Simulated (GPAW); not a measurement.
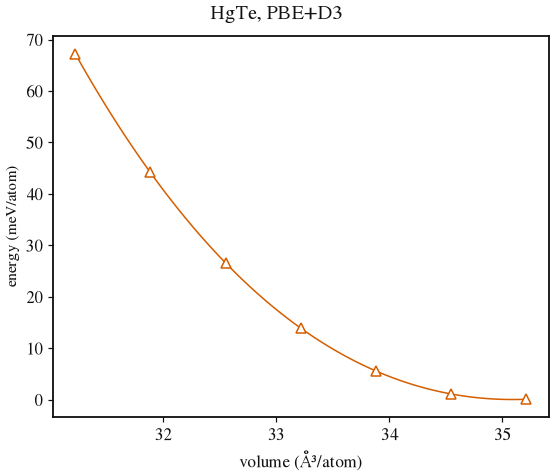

The plot gives the computed energy against volume for HgTe, space group F-43m (No. 216).

The given structure:
```
Hg Te
1.0
     0.00000    3.21450    3.21450
     3.21450    0.00000    3.21450
     3.21450    3.21450    0.00000
Hg Te
1 1
Direct
  0.00000 0.00000 0.00000
  0.75000 0.75000 0.75000
```

Method: PAW DFT in plane waves, on a grid or in atomic orbitals, no spin polarisation; energies at scaled volumes of the given cell, shape and fractions fixed, counted from the fit's minimum, third-order Birch-Murnaghan fit (GPAW 26.7.0). Level: PBE with D3.

```tsv
setting	value
k mesh	6×6×6
occupations	Fermi–Dirac
smearing width	0.05 eV
potentials	GPAW PAW data sets (gpaw data 1.2.1)
wave cutoff	600 eV
program settings	basis pw
```

From this curve and the settings, what does the calculation give for the pressure at the same points?

The pressure falls from 6.27 GPa at volume 31.22 Å³/atom to −0.14 GPa at 35.21 Å³/atom, and changes sign near 35.09 Å³/atom.

| volume (Å³/atom) | pressure (GPa) |
| --- | --- |
| 31.22 | 6.27 |
| 31.89 | 4.86 |
| 32.55 | 3.61 |
| 33.22 | 2.50 |
| 33.88 | 1.51 |
| 34.54 | 0.63 |
| 35.21 | −0.14 |

Caveats: the fit and the printed pressures don't fully agree, or the minimum lies near the end of the range; spin-orbit coupling left out, heavy elements.

Timing: the PBE+D3 equation of state behind this (2 atoms in its input) took 1.8 min on one thread of Arm Neoverse V1. The host was shared, so the time is rough.
